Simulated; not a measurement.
# RbH: states at the band edges and the Seebeck coefficient

RbH (space group Fm3̄m, No. 225), a = 5.786 Å. The bands were computed in Quantum ESPRESSO with LDA on 20 × 20 × 20 k-points. The Boltzmann equation is solved for rigid bands with a constant relaxation time τ. The cell was relaxed with the same functional.

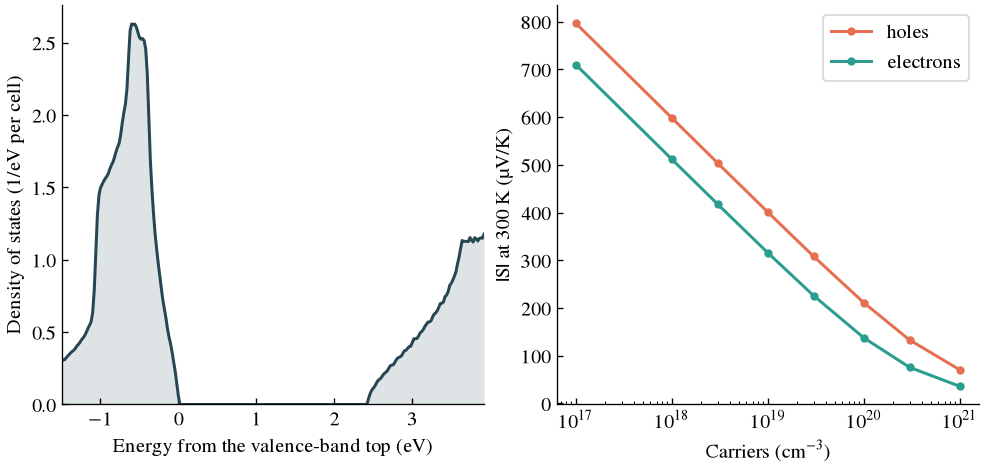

The computed gap is 2.43 eV; gaps from LDA are as a rule too small. Within 0.3 eV of the edges of the gap the cell has 0.18 states below and 0.049 above, both spins counted. Where an edge holds more states, the same number of carriers leaves the Fermi level further out of the band, so |S| is larger for holes: 211 against 138 µV/K for electrons at 10²⁰ cm⁻³.

Measured cost of this study's runs, whether or not they are used above (Quantum ESPRESSO's pw.x, LDA, RbH, 2 atoms, cutoff 74 Ry), all on 4 MPI ranks of Arm Neoverse V1, shared host:

| run | k-mesh | dense mesh | runs | wall time |
| --- | --- | --- | --- | --- |
| SCF | 6×6×6 | – | 2 | 2.6 to 3.1 s each |
| cell relaxation | 6×6×6 | – | 1 | 20 s |
| states at fixed density | 20×20×20 | 20×20×20 | 1 | 41 s |
| bands at fixed density | – | – | 2 | 9.2 to 18 s each |

Each time is that of one step. Some steps read the files of earlier runs, which need not all be listed here.

[This study's Quantum ESPRESSO runs used version 7.5.]
